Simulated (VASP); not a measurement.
# LaSb: the relaxed cell at several levels

Which functional gives the lattice of LaSb as experiment finds it, and is a dearer one worth its cost? The levels: PBEsol, LDA, PBE, r2SCAN and PBEsol + D3(BJ). The start is a cell from a database of measured crystal structures.

Program: VASP 6.6.1. Level of theory: PBEsol; plane waves and PAW (La, Sb), in the first sound run; inputs show where later runs differ. Results are calculated unless marked as measured.

## Step 1: The starting structure

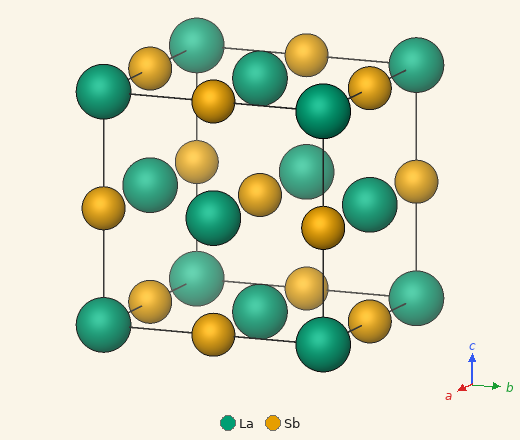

The starting structure, seen slightly off an axis (lanthanum teal, antimony orange). This picture shows the conventional cell, with its axes. Some periodic images of atoms are drawn too.

Structure file:

```
La Sb
1.0
     0.00000    3.24500    3.24500
     3.24500    0.00000    3.24500
     3.24500    3.24500    0.00000
La Sb
1 1
Direct
  0.00000 0.00000 0.00000
  0.50000 0.50000 0.50000
```

## Step 2: Relaxation with PBEsol

The start need not lie at this functional's minimum. ISIF = 3 frees volume, shape and positions, and EDIFFG sets the threshold on forces and stress at which the search stops. PBEsol restores the gradient expansion of exchange and is tuned for the cells of solids.

Contents of INCAR:

```
SYSTEM = LaSb
PREC = Accurate
ENCUT = 520
EDIFF = 1E-06
NELM = 100
ISMEAR = -1
SIGMA = 0.05
LREAL = .FALSE.
ALGO = Normal
GGA = PS
NBANDS = 14
LASPH = .TRUE.
LORBIT = 11
LWAVE = .FALSE.
LCHARG = .FALSE.
KPAR = 2
IBRION = 2
NSW = 60
ISIF = 3
EDIFFG = -0.01
```

Contents of POSCAR:

```
LaSb
1.0
    0.0000000000      3.2450000000      3.2450000000
    3.2450000000      0.0000000000      3.2450000000
    3.2450000000      3.2450000000      0.0000000000
La Sb
1 1
Direct
    0.0000000000      0.0000000000      0.0000000000
    0.5000000000      0.5000000000      0.5000000000
```

Contents of KPOINTS:

```
Automatic mesh
0
Gamma
5 5 5
0 0 0
```

Potentials, in the order of the species: La and Sb (PBE family, release 64).

Started as:

```sh
> mpirun -np 2 vasp_std
```

The program printed:

```text
[banner, memory and clock lines left out]
running    2 mpi-ranks, on    1 nodes
 distrk:  each k-point on    1 cores,    2 groups
 distr:  one band on    1 cores,    1 groups

 POSCAR found type information on POSCAR LaSb
 POSCAR found :  2 types and       2 ions
|                                                                             |
|               ----> ADVICE to this user running VASP <----                  |
|                                                                             |
|     You enforced a specific xc type in the INCAR file but a different       |
|     [... a line on the potential file left out ...]
|     I HOPE YOU KNOW WHAT YOU ARE DOING!                                     |
|                                                                             |

 LDA part: xc-table for (Slater+PW92), standard interpolation
 POSCAR, INCAR and KPOINTS ok, starting setup
 FFT: planning ... GRIDC
 FFT: planning ... GRID_SOFT
 FFT: planning ... GRID
 WAVECAR not read
 entering main loop
       N       E                     dE             d eps       ncg     rms          rms(c)
DAV:   1     0.133150297969E+03    0.13315E+03   -0.54320E+03   280   0.138E+03
DAV:   2     0.126389459442E+01   -0.13189E+03   -0.12407E+03   366   0.202E+02
DAV:   3    -0.119666126724E+02   -0.13231E+02   -0.13030E+02   408   0.990E+01
DAV:   4    -0.124654784589E+02   -0.49887E+00   -0.49724E+00   526   0.164E+01
DAV:   5    -0.124815373141E+02   -0.16059E-01   -0.16047E-01   412   0.268E+00    0.333E+00
DAV:   6    -0.124043608688E+02    0.77176E-01   -0.15223E-01   432   0.187E+00    0.213E+00
DAV:   7    -0.123903059836E+02    0.14055E-01   -0.69092E-02   440   0.168E+00    0.644E-01
DAV:   8    -0.123921366378E+02   -0.18307E-02   -0.15828E-02   464   0.111E+00    0.134E-01
DAV:   9    -0.123928803826E+02   -0.74374E-03   -0.43237E-03   522   0.546E-01    0.846E-02
DAV:  10    -0.123929501309E+02   -0.69748E-04   -0.16588E-04   496   0.838E-02    0.663E-02
DAV:  11    -0.123930917534E+02   -0.14162E-03   -0.65178E-04   408   0.190E-01    0.268E-02
DAV:  12    -0.123931270038E+02   -0.35250E-04   -0.29251E-04   536   0.108E-01    0.158E-02
DAV:  13    -0.123931265035E+02    0.50029E-06   -0.46769E-06   382   0.132E-02
   1 F= -.12393127E+02 E0= -.12389528E+02  d E =-.123931E+02
 curvature:   0.00 expect dE= 0.000E+00 dE for cont linesearch  0.000E+00
 trial: gam= 0.00000 g(F)=  0.152E-61 g(S)=  0.130E-01 ort = 0.000E+00 (trialstep = 0.100E+01)
 search vector abs. value=  0.130E-01
 bond charge predicted
       N       E                     dE             d eps       ncg     rms          rms(c)
DAV:   1    -0.124644337676E+02   -0.71307E-01   -0.21256E+00   390   0.134E+01    0.123E+00
DAV:   2    -0.124114234267E+02    0.53010E-01   -0.14158E-01   454   0.510E+00    0.638E-01
DAV:   3    -0.123949014729E+02    0.16522E-01   -0.10078E-01   474   0.305E+00    0.194E-01
DAV:   4    -0.123943761179E+02    0.52535E-03   -0.68680E-03   482   0.900E-01    0.110E-01
DAV:   5    -0.123943608816E+02    0.15236E-04   -0.10800E-03   500   0.282E-01    0.599E-02
DAV:   6    -0.123944148492E+02   -0.53968E-04   -0.73731E-05   496   0.529E-02    0.450E-02
DAV:   7    -0.123944439713E+02   -0.29122E-04   -0.17357E-04   494   0.127E-01    0.102E-02
DAV:   8    -0.123944437505E+02    0.22074E-06   -0.24228E-05   498   0.449E-02    0.267E-03
DAV:   9    -0.123944437077E+02    0.42842E-07   -0.67657E-07   306   0.103E-02
   2 F= -.12394444E+02 E0= -.12390577E+02  d E =-.131720E-02
 trial-energy change:   -0.001317  1 .order   -0.001530   -0.012992    0.009932
 step:   0.5530(harm=  0.5667)  dis= 0.00000  next Energy=   -12.396683 (dE=-0.356E-02)
 bond charge predicted
       N       E                     dE             d eps       ncg     rms          rms(c)
DAV:   1    -0.124110487665E+02   -0.16605E-01   -0.42314E-01   384   0.584E+00    0.569E-01
DAV:   2    -0.123996760195E+02    0.11373E-01   -0.33816E-02   466   0.253E+00    0.273E-01
DAV:   3    -0.123966804068E+02    0.29956E-02   -0.16414E-02   482   0.125E+00    0.702E-02
DAV:   4    -0.123966070851E+02    0.73322E-04   -0.77477E-04   448   0.287E-01    0.379E-02
DAV:   5    -0.123966044736E+02    0.26115E-05   -0.31308E-04   506   0.142E-01    0.213E-02
DAV:   6    -0.123966158803E+02   -0.11407E-04   -0.82353E-05   500   0.680E-02    0.232E-02
DAV:   7    -0.123966142759E+02    0.16044E-05   -0.49312E-05   466   0.637E-02    0.724E-03
DAV:   8    -0.123966112650E+02    0.30109E-05   -0.17335E-05   490   0.322E-02    0.254E-03
DAV:   9    -0.123966113830E+02   -0.11800E-06   -0.50416E-07   266   0.643E-03
   3 F= -.12396611E+02 E0= -.12392808E+02  d E =-.348488E-02
 curvature:  -0.28 expect dE=-0.117E-05 dE for cont linesearch -0.117E-05
 trial: gam=-0.01753 g(F)=  0.971E-61 g(S)=  0.414E-05 ort = 0.232E-03 (trialstep = 0.911E+00)
 search vector abs. value=  0.142E-08
 reached required accuracy - stopping structural energy minimisation
```

Wall time 22 s (2 MPI ranks of AMD EPYC 9R14 (Zen 4), shared host); peak memory 0.38 GiB.

The logs omit lines about the potential files and the build; timing stands in the text.

OUTCAR, selected parts (step 2):

```text
ion  position               nearest neighbor table
   1  0.000  0.000  0.000-   2 3.25   2 3.25   2 3.25   2 3.25   2 3.25   2 3.25
   2  0.500  0.500  0.500-   1 3.25   1 3.25   1 3.25   1 3.25   1 3.25   1 3.25

  LATTYP: Found a face centered cubic cell.
 ALAT       =     6.4900000000

 Subroutine GETGRP returns: Found 48 space group operations
 (whereof 48 operations were pure point group operations)

The static configuration has the point symmetry O_h .

 Found     10 irreducible k-points:

   k-points           NKPTS =     10   k-points in BZ     NKDIM =     10   number of bands    NBANDS=     14

   dimension x,y,z NGX =    36 NGY =   36 NGZ =   36
   dimension x,y,z NGXF=    72 NGYF=   72 NGZF=   72

   ENCUT  =  520.0 eV  38.22 Ry    6.18 a.u.   8.53  8.53  8.53*2*pi/ulx,y,z

   NELECT =      16.0000    total number of electrons

 k-points in reciprocal lattice and weights: Automatic mesh
   0.00000000  0.00000000  0.00000000       0.008
   0.20000000  0.00000000  0.00000000       0.064
   0.40000000  0.00000000  0.00000000       0.064
   0.20000000  0.20000000  0.00000000       0.048
   0.40000000  0.20000000  0.00000000       0.192
  -0.40000000  0.20000000  0.00000000       0.192
  -0.20000000  0.20000000  0.00000000       0.096
   0.40000000  0.40000000  0.00000000       0.048
  -0.40000000  0.40000000  0.00000000       0.096
  -0.40000000  0.40000000  0.20000000       0.192

 average (electrostatic) potential at core
       1 -97.0976       2 -84.3313

 E-fermi :   6.5792

 k-point     1 :       0.0000    0.0000    0.0000
  band No.  band energies     occupation
      1     -25.7012      2.00000
      2      -9.3245      2.00000
      3      -9.3245      2.00000
      4      -9.3245      2.00000
      5      -2.2669      2.00000
      6       6.9709      0.00079
      7       6.9709      0.00079
      8       6.9709      0.00079
      9       7.9740      0.00000
     10       7.9740      0.00000
    ...

 k-point     2 :       0.2000    0.0000    0.0000
  band No.  band energies     occupation
    ...
      4      -9.3294      2.00000
      5      -1.8450      2.00000
      6       5.3704      2.00000
      7       6.0010      1.99998
      8       6.0010      1.99998
      9       8.1174      0.00000
     10       8.3909      0.00000
     11       8.3909      0.00000
     12       9.0513      0.00000
     13       9.0513      0.00000
    ...

 k-point     3 :       0.4000    0.0000    0.0000
  band No.  band energies     occupation
    ...
      4      -9.3372      2.00000
      5      -1.0460      2.00000
      6       3.7000      2.00000
      7       5.1644      2.00000
      8       5.1644      2.00000
      9       8.5223      0.00000
     10       8.8832      0.00000
     11       8.8832      0.00000
     12       9.1293      0.00000
     13       9.1293      0.00000
    ...

  Total       -0.0075612     -0.0075612     -0.0075612     -0.0000000      0.0000000     -0.0000000
  in kB       -0.1803074     -0.1803074     -0.1803074     -0.0000000      0.0000000     -0.0000000
  external PRESSURE =      -0.1803074 kB  Pullay stress =       0.0000000 kB

  energy-cutoff  :      520.00
  volume of cell :       67.19
      direct lattice vectors                 reciprocal lattice vectors
     0.000000000  3.226659820  3.226659820    -0.154959006  0.154959006  0.154959006
     3.226659820  0.000000000  3.226659820     0.154959006 -0.154959006  0.154959006
     3.226659820  3.226659820 -0.000000000     0.154959006  0.154959006 -0.154959006

 POSITION                                       TOTAL-FORCE (eV/Angst)
 -----------------------------------------------------------------------------------
      0.00000      0.00000      0.00000        -0.000000      0.000000     -0.000000
      3.22666      3.22666      3.22666         0.000000     -0.000000      0.000000
 -----------------------------------------------------------------------------------
    total drift:                                0.000000      0.000000      0.000000

  FREE ENERGIE OF THE ION-ELECTRON SYSTEM (eV)
  ---------------------------------------------------
  free  energy   TOTEN  =       -12.3966113830 eV

  energy  without entropy=      -12.3890049836  energy(sigma->0) =      -12.39280818

 reached required accuracy - stopping structural energy minimisation

 total charge
# of ion       s       p       d       f       tot
--------------------------------------------------
    1        2.028   5.635   0.705   0.117   8.485
    2        1.130   1.416   0.011   0.000   2.557
--------------------------------------------------
tot          3.159   7.051   0.716   0.117  11.042

[... 3 further parts left out ...]
```

CONTCAR:

```
LaSb
   1.00000000000000
     0.0000000000000000    3.2266598203114176    3.2266598203114176
     3.2266598203114176    0.0000000000000000    3.2266598203114176
     3.2266598203114176    3.2266598203114176   -0.0000000000000000
  La              Sb
     1     1
Direct
     0.0000000000000000    0.0000000000000000    0.0000000000000000
     0.5000000000000000    0.5000000000000000    0.5000000000000000
```

The k-mesh is coarse for a metal. The PAW data sets were made with PBE, which is usual practice but a small mismatch for other functionals. The run keeps the 48 symmetry operations of its start, so it cannot find a distortion of lower symmetry.

Step by step:

| step | energy less that of the first step (eV) | largest force (eV/Å) | pressure (GPa) | volume (Å³) |
| --- | --- | --- | --- | --- |
| 1 | 0.0000 | 0.0000 | -0.99 | 68.34 |
| 2 | -0.0013 | 0.0000 | 0.78 | 66.27 |
| 3 | -0.0035 | 0.0000 | -0.02 | 67.19 |

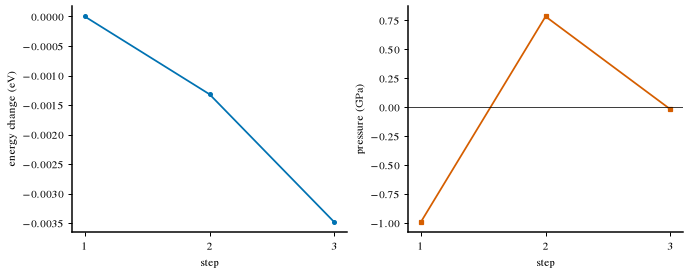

Energy and pressure along the relaxation.

| conventional cell, symmetrised | before | after | change |
| --- | --- | --- | --- |
| a (Å) | 6.490 | 6.453 | -0.6 % |
| b (Å) | 6.490 | 6.453 | -0.6 % |
| c (Å) | 6.490 | 6.453 | -0.6 % |
| volume (Å³/atom) | 34.17 | 33.59 | -1.7 % |

The relaxed structure:

```cif
data_structure
_symmetry_space_group_name_H-M 'P 1'
_symmetry_Int_Tables_number 1
_cell_length_a 4.5632
_cell_length_b 4.5632
_cell_length_c 4.5632
_cell_angle_alpha 60.000
_cell_angle_beta 60.000
_cell_angle_gamma 60.000
_cell_volume 67.19
loop_
_atom_site_label
_atom_site_type_symbol
_atom_site_fract_x
_atom_site_fract_y
_atom_site_fract_z
_atom_site_occupancy
La1 La 0.00000 0.00000 0.00000 1
Sb2 Sb 0.50000 0.50000 0.50000 1
```

Numbers from this step:

| Item | Value |
| --- | --- |
| electrons | 16 |
| bands | 14 |
| irreducible k-points | 10 |
| symmetry operations | 48 |
| free energy (TOTEN) | -12.40 eV |
| energy at zero smearing | -12.39 eV |
| Fermi energy | 6.579 eV |
| pressure | -0.01803 GPa |
| metallic | yes |
| SCF cycles over all ionic steps | 31 |

It ends with forces that vanish by symmetry and a pressure of -0.02 GPa. The volume lies -1.7 % from that of the database's start, which holds the thermal and zero-point expansion of its experiment. The conventional cell has a = 6.453 Å.

(Continued in part 2 of 3.)

[Lines on the potential files, build, host, timing and source positions are cut from VASP's logs without a mark.]

[Logs are printed without paths, hosts, clocks, repeated set-up lines and the standing remarks that a program may print on its own settings, such as how far it seeks lower states.]

[Hosts, paths, dates, database ids (printed as entryN), source tags and the programs' standing remarks are cut or masked in the printed files.]

[A measured line is paired with the nearest computed mode of its activity, which favours agreement.]

[In band tables of VASP the shares of atoms and orbitals are scaled to a sum of 1 inside the atoms' spheres.]
